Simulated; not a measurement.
# GdCd₂: which moments are parallel?

GdCd₂, hexagonal, space group P6/mmm (No. 191). Collinear spins, LDA+U. Red arrows stand for moments up, blue ones for moments down; the arrows' direction in space is only a way to draw them. Other atoms are drawn small. Thin lines mark a cell that repeats in the calculation.

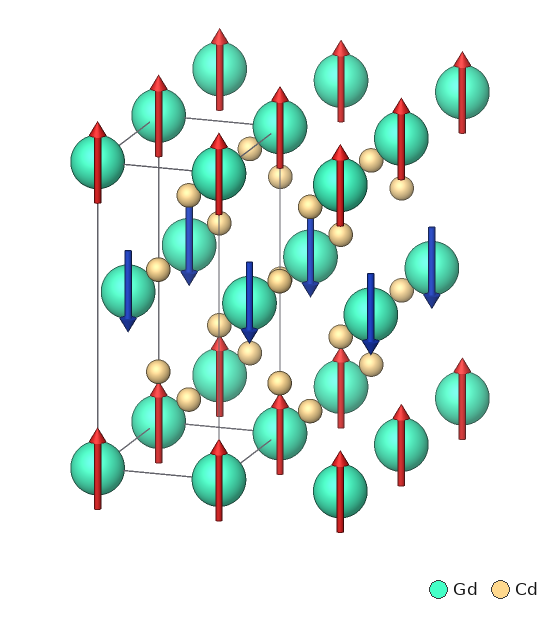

The Gd atoms carry 7.26 μB each, as the program attributes them to the atoms. Counted once each, as many moments point up as down, so the order is antiferromagnetic; the picture shows some atoms more than once. Seen from any one Gd atom, both Gd at 3.48 Å are parallel; of the 6 Gd at 4.96 Å, 2 are parallel and 4 antiparallel; of the 12 Gd at 6.06 Å, 4 are parallel and 8 antiparallel. One run doesn't tell whether another order has a lower energy.

Measured cost: 86 s on 2 threads of Arm Neoverse V2, shared host (SCF, LDA+U, spin-polarised, GdCd2, 6 atoms, k-mesh 10×5×12, cutoff 420 eV).
